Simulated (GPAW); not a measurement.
# Band structure of TlCl

TlCl (space group Fm3̄m, No. 225), a = 6.439 Å. These bands were taken from an LDA calculation by GPAW (a plane-wave cutoff of 450 eV). Dots are the computed points. Zero is the top of the valence band.

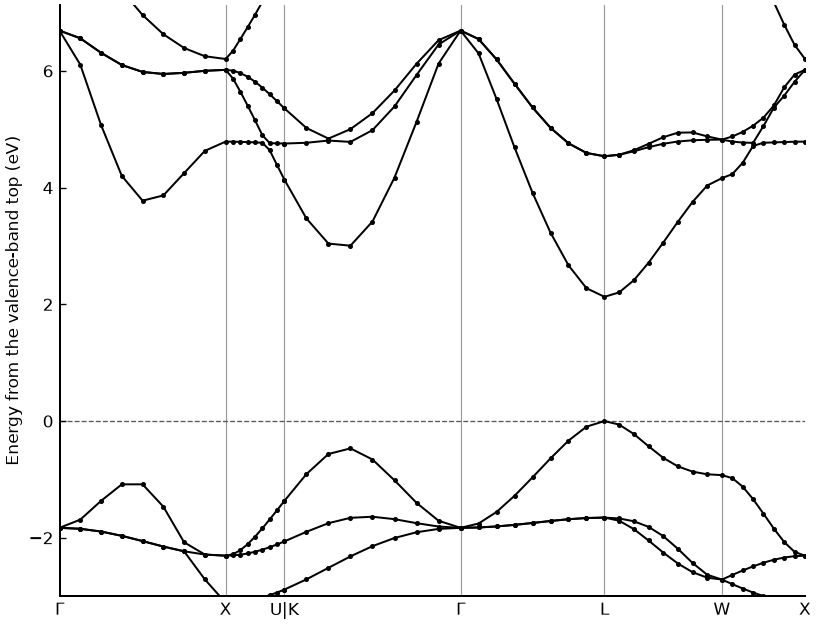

Both band edges lie at L on this path. The gap is 2.13 eV and direct on this path, to within 0.01 eV. Gaps from LDA tend to fall short of measured ones, often by a third or more. Spin–orbit coupling is left out; with Tl in the crystal it would split and shift some of these bands, gaps included. TlCl normally takes another structure (Pm3̄m).

| point | highest filled (eV) | lowest empty (eV) | difference (eV) |
| --- | --- | --- | --- |
| Γ | −1.83 | 6.69 | 8.52 |
| X | −2.31 | 4.79 | 7.09 |
| U | −1.37 | 4.14 | 5.50 |
| K | −1.37 | 4.14 | 5.50 |
| L | 0.00 | 2.13 | 2.13 |
| W | −0.93 | 4.16 | 5.09 |

Measured cost of this study's runs, whether or not they are used above (GPAW, LDA, TlCl, 2 atoms, cutoff 450 eV), all on 4 MPI ranks of Arm Neoverse V2, shared host:

| run | k-mesh | wall time |
| --- | --- | --- |
| SCF | 6×6×6 | 4.2 s |
| bands | – | 8.2 s |

Each time is that of one step. Some steps read the files of earlier runs, which need not all be listed here.
